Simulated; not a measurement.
# Optical response of GeS

Aim: the dielectric function of GeS, and the optical constants that follow from it.

Program: an electronic-structure code. Level of theory: DFT, PBEsol, plane-wave PAW, default files, scalar-relativistic, independent-particle optical response without local fields. Results are calculated unless marked as measured.

## (1) The starting structure

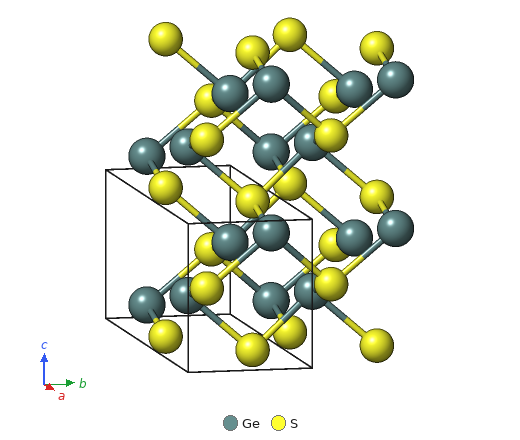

Start, viewed slightly off an axis; germanium teal, sulfur yellow. 1×2×2 cells are drawn. Some periodic images of atoms are drawn too.

## (2) Ground state and bands

First the ground state: is it a metal or has it a gap?

This step: DFT, PBEsol, plane-wave PAW, default files, scalar-relativistic, ground state.

input.yaml

```yaml
crystal:
  lattice:
    - [10.481, 0.0, 0.0]
    - [0.0, 3.646, 0.0]
    - [0.0, 0.0, 4.299]
  atoms:
    - { symbol: Ge, position: [0.8779, 0.75, 0.8723] }
    - { symbol: Ge, position: [0.6221, 0.25, 0.3723] }
    - { symbol: Ge, position: [0.3779, 0.75, 0.6277] }
    - { symbol: Ge, position: [0.1221, 0.25, 0.1277] }
    - { symbol: S, position: [0.1505, 0.75, 0.4977] }
    - { symbol: S, position: [0.3495, 0.25, 0.9977] }
    - { symbol: S, position: [0.6505, 0.75, 0.0023] }
    - { symbol: S, position: [0.8495, 0.25, 0.5023] }
kpoints:
  mp_grid: { grid: [3, 7, 6] }
  band_path:
    path:
      - [[0.0, 0.0, 0.0], [0.0, 0.5, 0.0], [0.0, 0.5, 0.5], [0.0, 0.0, 0.5], [0.0, 0.0, 0.0], [0.5, 0.0, 0.0], [0.5, 0.5, 0.0], [0.5, 0.5, 0.5], [0.5, 0.0, 0.5], [0.5, 0.0, 0.0]]
      - [[0.0, 0.0, 0.5], [0.5, 0.0, 0.5]]
      - [[0.5, 0.5, 0.0], [0.0, 0.5, 0.0]]
      - [[0.0, 0.5, 0.5], [0.5, 0.5, 0.5]]
    npoints: 4
scf:
  occupations: { method: fermi_dirac, width: 0.05 }
  n_extra_bands: 12
hamiltonian:
  xc: pbesol
  pseudopotentials: { kind: paw }
output:
  forces: true
  stress: true
  populations: true
  write_bands: true
```

On the command line:

```console
$ dft run input.yaml --threads 4 --pin off --max-ram 8192MiB --backend cpu --events-out ev --progress --plain --runs-dir out
```

Numbers of over 12 decimals in the logs are rounded to 6 here.

The log of the run:

```text
scf.n_extra_bands = 12 over 40 filled bands (N_el = 80.0): the run solves 52 bands
Engine: dft, x86_64-unknown-linux-gnu
Pseudopotentials: kind: paw
Pseudopotential: Ge, paw, valence charge 14, recommended cutoff 420 eV (normal), Ge.paw
Pseudopotential: S, paw, valence charge 6, recommended cutoff 420 eV (normal), S.paw
Functional definition: PBEsol
  exchange = pbesol_x
  correlation = pbesol_c
Crystal: 8 atoms, lattice volume = 164.281 Å³
Basis set: ecut = 420 eV, 3225 PW (Γ), exchange–correlation on 144×50×60 points (8 copies of the dense FFT grid, shifted against one another)
Bands: 52, of which v1, the nominal top of the filled ones, is band 40 counted from 1 (39 counted from 0)
Symmetry: 8 space group operations
Space group: Pnma (ITA 62), of the structure as read, at distance tolerance 5.5e-5 Å
k-points: 32 of 126
Non-local potential: Ge, projectors of the file, l = 0: 2, l = 1: 2, l = 2: 3, l = 3: 1
Non-local potential: S, projectors of the file, l = 0: 2, l = 1: 2, l = 2: 2
PAW form: soft (Blöchl's): semilocal exchange-correlation on the pseudo side does not see the compensation charge
PAW frozen core: Ge, regenerated for the run's functional, and the local potential with it (the file was generated under x = pbe(κ = 0.804, μ = 0.219515), c = pbe(β = 0.066725))
PAW frozen core: S, regenerated for the run's functional, and the local potential with it (the file was generated under x = pbe(κ = 0.804, μ = 0.219515), c = pbe(β = 0.066725))
PAW one-centre angular grid: Ge, 590 points (default); XC on 64 Gauss nodes
PAW one-centre angular grid: S, 110 points (default); XC on 64 Gauss nodes
Initial density: superposition of atomic densities (neutral atoms: chi_scale 0, normalization atom), corrected by the library's trained network
Initial wavefunctions: pseudopotential atomic-orbital guess
Functional: x = pbesol(κ = 0.804, μ = 0.123457), c = pbesol(β = 0.046)
SCF iter   1: F=—  HF=-20556.006718 eV  |F-HF|=—  |Δ(HF+E_count)|=         —  Δρ=5.44e-3  dr2=9.22e-2  ethr=1.77e-3  ⟨swp⟩=6.7  Hψ=6534  notcnv=0  defer=6
preconditioner: auto → Resta (q_TF=auto, 2.420 Å⁻¹)  ε∞=2.9  [insulator: Δε(μ)=0.977 eV  Ē_g=18.875 eV  σ=0.050 eV  W_gap=1.00  n_scr=44 (ndim 8)  ℏωp=25.9 eV  f_vac=0.000  D(μ)=0.00/eV (n_scr^D=0)  ε∞_Penn≈2.9]
SCF iter   2: F=—  HF=-20555.985981 eV  |F-HF|=—  |Δ(HF+E_count)|=   2.07e-2  Δρ=2.81e-3  dr2=2.41e-2  ethr=1.15e-4  ⟨swp⟩=1.4  Hψ=1948  notcnv=0  defer=33
SCF iter   3: F=—  HF=-20555.980066 eV  |F-HF|=—  |Δ(HF+E_count)|=   5.91e-3  Δρ=3.78e-4  dr2=2.83e-4  ethr=3.01e-5  ⟨swp⟩=2.0  Hψ=2014  notcnv=0  defer=33
SCF iter   4: F=—  HF=-20555.980065 eV  |F-HF|=—  |Δ(HF+E_count)|=   9.70e-7  Δρ=8.62e-5  dr2=1.01e-5  ethr=3.53e-7  ⟨swp⟩=3.0  Hψ=2816  notcnv=0  defer=33
SCF iter   5: F=—  HF=-20555.980218 eV  |F-HF|=—  |Δ(HF+E_count)|=   1.53e-4  Δρ=4.07e-5  dr2=1.89e-6  ethr=1.26e-8  ⟨swp⟩=2.0  Hψ=2816  notcnv=0  defer=33
SCF iter   6: F=-20555.980217 eV  HF=-20555.980217 eV  |F-HF|=7.93e-10  |Δ(HF+E_count)|=   1.32e-6  Δρ=7.74e-6  dr2=7.50e-8  ethr=1.25e-10  ⟨swp⟩=7.8  Hψ=7896  notcnv=0
SCF 1 converged in 6 iterations: F = -20555.980217 eV  dr2 = 7.50e-8
  greatest PAW one-centre occupation: 0.998 electrons in one spin orbital (limit 2), on the Ge atom at site 3 (counted from 0), in its partial waves of l = 2
NSCF: frozen V_eff on 52 k-points
SCF converged after 6 iterations
Free energy (F): -20555.980217 eV
Harris-Foulkes:  -20555.980217 eV  (|F-HF|=7.93e-10)
Internal energy: -20555.980216 eV  (E = F + TS)
E sigma→0 (E₀):  -20555.980216 eV
Entropy (-TS):   -0.000001 eV (-0.000 meV/atom)
Fermi energy:    8.008029 eV
--- Per-component energies (eV) ---
  E_band       = -607.686107
  E_kinetic    = 863.482336
  E_local      = -10264.407160  (includes V_loc(G=0)·N_el)
  E_nonlocal   = 1779.455317
  E_hartree    = 4428.898853
  E_xc         = -682.673726
  E_vxc        = -605.459147  (∫ρ·V_xc dr)
  E_paw        = -10234.580163  (= ΣΔE_a)
  E_vpaw       = -1238.569973  (= ΣTr[D̂ρ^β])
  E_aug_tail   = 0.001323  (compensation charges beyond the density's cutoff)
  E_ewald      = -6450.076537
  E_core_change = 3.919542  (= ΣΔE_core)
  E_smearing   = -0.000001  (= −TS)
  E_closure    = 0.000000  (closes the sum)
  Σ components = -20555.980217   (vs F -20555.980217, Δ=0.00e0)
--- Forces (eV/Å), atoms counted from 1 ---
  atom   1  Ge     0.03828773     0.00000000     0.06731090
  atom   2  Ge    -0.03828773     0.00000000     0.06731090
  atom   3  Ge     0.03828773    -0.00000000    -0.06731090
  atom   4  Ge    -0.03828773    -0.00000000    -0.06731090
  atom   5  S     -0.01585748     0.00000000     0.07235889
  atom   6  S      0.01585748     0.00000000     0.07235889
  atom   7  S     -0.01585748    -0.00000000    -0.07235889
  atom   8  S      0.01585748    -0.00000000    -0.07235889
  max |Σ_I F_I| component: 2.78e-17 eV/Å
--- Stress (GPa, compression-positive) ---
       -1.136958       0.000000      -0.000000
        0.000000      -0.828978      -0.000000
       -0.000000      -0.000000      -0.948052
  P = ⅓ Tr σ = -0.9713 GPa (-9.713 kbar)
--- Band table (eV; the first three rows and the last of 32) ---
  k-point 0: bands = [... 36 lower, 5.8067, 6.6063, 6.6165, 7.4642, 8.5174, 9.9451, 10.1406, 10.4447, ... 8 higher]
  k-point 1: bands = [... 36 lower, 5.8782, 6.1418, 7.0476, 7.3559, 8.6524, 9.7745, 10.1743, 10.2678, ... 8 higher]
  k-point 2: bands = [... 36 lower, 5.8524, 7.0038, 7.0539, 7.4320, 8.9622, 9.2965, 9.5175, 9.9807, ... 8 higher]
  k-point 31: bands = [... 36 lower, 5.6653, 5.6653, 6.1858, 6.1858, 10.1326, 10.1326, 10.6566, 10.6566, ... 8 higher]
--- Löwdin populations: 8 sites ---
  site symbol       q [e]
     0     Ge     13.7802
     1     Ge     13.7802
     2     Ge     13.7802
     3     Ge     13.7802
     4      S      6.1434
     5      S      6.1434
     6      S      6.1434
     7      S      6.1434
  spilling = 0.003819 (of n_electrons = 80.000000)
```

Run time: 14 s. Hardware: 4 threads of Intel Xeon at 2.50GHz (Skylake/Cascade Lake), shared host; peak memory 0.7 GiB; 52 s of CPU time.

Numbers from this step:

| Item | Value |
| --- | --- |
| free energy | -20555.9802 eV |
| Fermi energy | 8.008 eV |
| gap by band count | 1.053 eV |
| electrons | 80 |
| symmetry operations | 8 |
| pressure | -0.9713 GPa |
| volume | 164.3 Å³ |
| gap on the path | 1.053 eV |
| least direct gap on the path | 1.053 eV |

There is a gap, 1.05 eV on the path, so no carriers' term is needed. The cell is left with a pressure of -1.0 GPa and forces up to 0.08 eV/Å, as it stands unrelaxed at this level.

Electronic bands along the path, in eV, zero at the Fermi level; v1 is the highest filled band, c1 the lowest empty one:

| point | v4 | v3 | v2 | v1 | c1 | c2 | c3 | c4 |
| --- | --- | --- | --- | --- | --- | --- | --- | --- |
| Γ | -2.20 | -1.40 | -1.39 | -0.54 | 0.51 | 1.94 | 2.13 | 2.44 |
| X | -2.00 | -2.00 | -1.67 | -1.67 | 0.93 | 0.93 | 0.98 | 0.98 |
| S | -2.74 | -2.74 | -1.94 | -1.94 | 2.55 | 2.55 | 2.74 | 2.74 |
| Y | -1.52 | -1.52 | -0.74 | -0.74 | 1.12 | 1.12 | 2.01 | 2.01 |
| Γ | -2.20 | -1.40 | -1.39 | -0.54 | 0.51 | 1.94 | 2.13 | 2.44 |
| Z | -2.44 | -2.44 | -0.91 | -0.91 | 1.77 | 1.77 | 2.02 | 2.02 |
| U | -2.04 | -2.04 | -2.04 | -2.04 | 1.22 | 1.22 | 1.22 | 1.22 |
| R | -1.99 | -1.99 | -1.99 | -1.99 | 2.22 | 2.22 | 2.22 | 2.22 |
| T | -1.28 | -1.28 | -0.77 | -0.77 | 1.10 | 1.10 | 1.85 | 1.85 |
| Z | -2.44 | -2.44 | -0.91 | -0.91 | 1.77 | 1.77 | 2.02 | 2.02 |
| jump to Y | -1.52 | -1.52 | -0.74 | -0.74 | 1.12 | 1.12 | 2.01 | 2.01 |
| T | -1.28 | -1.28 | -0.77 | -0.77 | 1.10 | 1.10 | 1.85 | 1.85 |
| jump to U | -2.04 | -2.04 | -2.04 | -2.04 | 1.22 | 1.22 | 1.22 | 1.22 |
| X | -2.00 | -2.00 | -1.67 | -1.67 | 0.93 | 0.93 | 0.98 | 0.98 |
| jump to S | -2.74 | -2.74 | -1.94 | -1.94 | 2.55 | 2.55 | 2.74 | 2.74 |
| R | -1.99 | -1.99 | -1.99 | -1.99 | 2.22 | 2.22 | 2.22 | 2.22 |

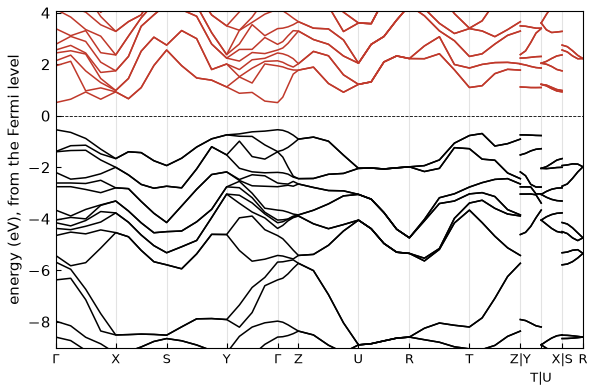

Electronic bands along the path; lines of filled and empty bands in two colours.

## (3) Spectrum

With the density converged, the vertical transitions are summed over the zone.

This step: DFT, PBEsol, plane-wave PAW, default files, scalar-relativistic, independent-particle optical response without local fields.

input.yaml, the sections that differ from step 2:

```yaml
kpoints:
  mp_grid: { grid: [3, 7, 6] }
scf:
  occupations: { method: fixed }
output:
  optics:
    e_range: [0, 14]
    de: 0.05
    sigma: 0.1
    nscf_kmesh: { grid: [2, 6, 6] }
    bands: { spectra_wanted_up_to: 14 }
# crystal, hamiltonian: as in step 2
```

The log of the run:

```text
[...]
Crystal: 8 atoms, lattice volume = 164.281 Å³
Basis set: ecut = 420 eV, 3225 PW (Γ)
Bands: 48, of which v1, the nominal top of the filled ones, is band 40 counted from 1 (39 counted from 0)
Symmetry: 8 space group operations
[...]
k-points: 32 of 126
[...]
SCF iter   1: F=—  HF=-20556.006916 eV  |F-HF|=—  |Δ(HF+E_count)|=         —  Δρ=5.45e-3  dr2=9.21e-2  ethr=1.77e-3  ⟨swp⟩=5.0  Hψ=5033  notcnv=0  defer=172
[...]
SCF iter   9: F=-20555.980286 eV  HF=-20555.980286 eV  |F-HF|=0.00e0  |Δ(HF+E_count)|=  1.06e-10  Δρ=6.56e-8  dr2=5.91e-12  ethr=1.00e-12  ⟨swp⟩=9.0  Hψ=5497  notcnv=0
SCF 1 converged in 9 iterations: F = -20555.980286 eV  dr2 = 5.91e-12
[...]
NSCF: frozen V_eff on 32 k-points
output.optics: what the bands over the 93 summed would add to eps1, eps2 and the energy-loss function is held between a lower and an upper bound (7 Lanczos steps). eps1, eps2 and their loss function (loss_summed_bands) are given on every row as the summed bands alone make them. Along an axis, on a row where the two bounds hold the loss function to about 1 % of the greater of itself and 0.5 % of |1/eps|, its cell (loss_completed) is given, with the completed eps1 and eps2 that it is formed of (a cell that is left empty reads nan in the table and null in the record). The two bounds hold it so along every axis on all 281 rows up to 14.000 eV. [rest of the remark cut]
SCF converged after 9 iterations
Free energy (F): -20555.980286 eV
[...]
Internal energy: -20555.980286 eV  (E = F + TS)
E sigma→0 (E₀):  -20555.980286 eV
Fermi energy:    7.464202 eV
[...]
--- Band table (eV; the first three rows and the last of 32) ---
  k-point 0: bands = [... 36 lower, 5.8067, 6.6063, 6.6164, 7.4642, 8.5174, 9.9451, 10.1406, 10.4447, ... 4 higher]
  k-point 1: bands = [... 36 lower, 5.8782, 6.1418, 7.0475, 7.3559, 8.6523, 9.7745, 10.1743, 10.2677, ... 4 higher]
  k-point 2: bands = [... 36 lower, 5.8524, 7.0038, 7.0539, 7.4320, 8.9622, 9.2965, 9.5175, 9.9807, ... 4 higher]
  k-point 31: bands = [... 36 lower, 5.6653, 5.6653, 6.1858, 6.1858, 10.1325, 10.1325, 10.6565, 10.6565, ... 4 higher]
```

Run time: 2.2 min. Hardware: 4 threads; peak memory 2.1 GiB; 8.2 min of CPU time.

This step gave:

| Quantity | Value |
| --- | --- |
| electronic dielectric constant ε∞, mean over x, y and z (by symmetry where fewer were run) | 14.92 |
| absorption onset, first axis (α over 10⁴ cm⁻¹, or the direct gap if that lies higher) | 1.454 eV |
| main peak of Im epsilon, first axis | 3.980 eV |
| photocurrent from vertical transitions in a film 500 nm thick on a perfect mirror (two passes), AM1.5G, no front reflection, all carriers collected | 30.47 mA/cm² |
| least direct gap on the mesh | 1.053 eV |
| bands summed | 93 |
| spectra valid up to | 19.47 eV |
| program's estimate of the k-sum error in Im epsilon | 0.08 % |
| electrons in the f-sum | 37.81 |

The Im ε has structure finer than the step of the table below, so its rows give means over 0.5 eV, whole bins alone (the curve runs from 0 to 14 eV). Peaks (eV: height): E ∥ x 2.25: 19.9, 4.00: 23.8; E ∥ y 2.60: 21.9, 4.15: 21.2; E ∥ z 3.85: 24.0.

Table of Im ε by photon energy; means over each step:

| photon energy (eV) | E ∥ x | E ∥ y | E ∥ z |
| --- | --- | --- | --- |
| 0.5 | 0 | 0 | 0 |
| 1.0 | 0.00124 | 5.8e-5 | 0.0785 |
| 1.5 | 3.24 | 0.678 | 2.99 |
| 2.0 | 15.1 | 7.69 | 8.34 |
| 2.5 | 16.7 | 18.9 | 12.1 |
| 3.0 | 13.5 | 20.4 | 15.8 |
| 3.5 | 13.5 | 18.3 | 19.6 |
| 4.0 | 21.2 | 20.1 | 23.1 |
| 4.5 | 15.1 | 19.0 | 18.2 |
| 5.0 | 13.8 | 13.5 | 11.5 |
| 5.5 | 12.4 | 12.6 | 10.2 |
| 6.0 | 8.43 | 9.82 | 7.42 |
| 6.5 | 5.71 | 5.76 | 5.71 |
| 7.0 | 4.51 | 4.50 | 4.56 |
| 7.5 | 4.19 | 3.62 | 3.31 |
| 8.0 | 3.57 | 3.21 | 2.91 |
| 8.5 | 3.06 | 2.65 | 2.93 |
| 9.0 | 2.88 | 2.51 | 3.18 |
| 9.5 | 3.07 | 2.28 | 3.04 |
| 10.0 | 2.97 | 1.98 | 2.25 |
| 10.5 | 2.12 | 1.90 | 2.44 |
| 11.0 | 1.61 | 1.68 | 2.34 |
| 11.5 | 1.39 | 1.32 | 1.93 |
| 12.0 | 1.19 | 1.02 | 1.43 |
| 12.5 | 0.965 | 0.878 | 1.07 |
| 13.0 | 0.746 | 0.700 | 0.857 |
| 13.5 | 0.639 | 0.574 | 0.725 |

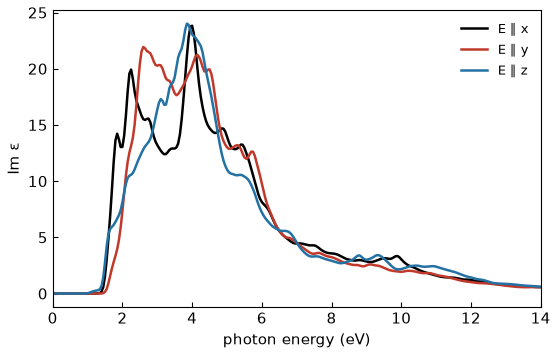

Im ε, plotted against photon energy.

The Re ε by photon energy:

| photon energy (eV) | E ∥ x | E ∥ y | E ∥ z |
| --- | --- | --- | --- |
| 0 | 15.3 | 15.1 | 14.4 |
| 1 | 17.4 | 16.7 | 16.3 |
| 2 | 20.9 | 26.5 | 20.3 |
| 3 | 8.51 | 11.5 | 16.0 |
| 4 | 4.74 | 5.70 | 3.45 |
| 5 | -2.24 | -3.48 | -4.70 |
| 6 | -5.53 | -7.60 | -5.28 |
| 7 | -3.32 | -4.71 | -4.21 |
| 8 | -2.54 | -3.21 | -2.21 |
| 9 | -1.83 | -2.13 | -1.48 |
| 10 | -2.39 | -1.84 | -1.45 |
| 11 | -1.98 | -1.81 | -1.63 |
| 12 | -1.51 | -1.48 | -1.72 |
| 13 | -1.15 | -1.10 | -1.21 |
| 14 | -0.732 | -0.695 | -0.872 |

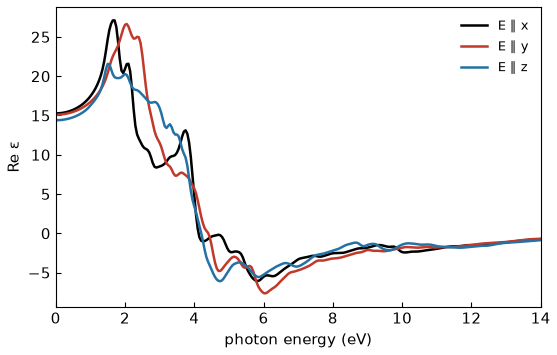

Re ε, plotted against photon energy.

(Continued in part 2 of 2.)

[Logs are printed without paths, hosts, clocks, repeated set-up lines and the standing remarks that a program may print on its own settings, such as how far it seeks lower states.]

[Hosts, paths, dates, database ids (printed as entryN), source tags and the programs' standing remarks are cut or masked in the printed files.]
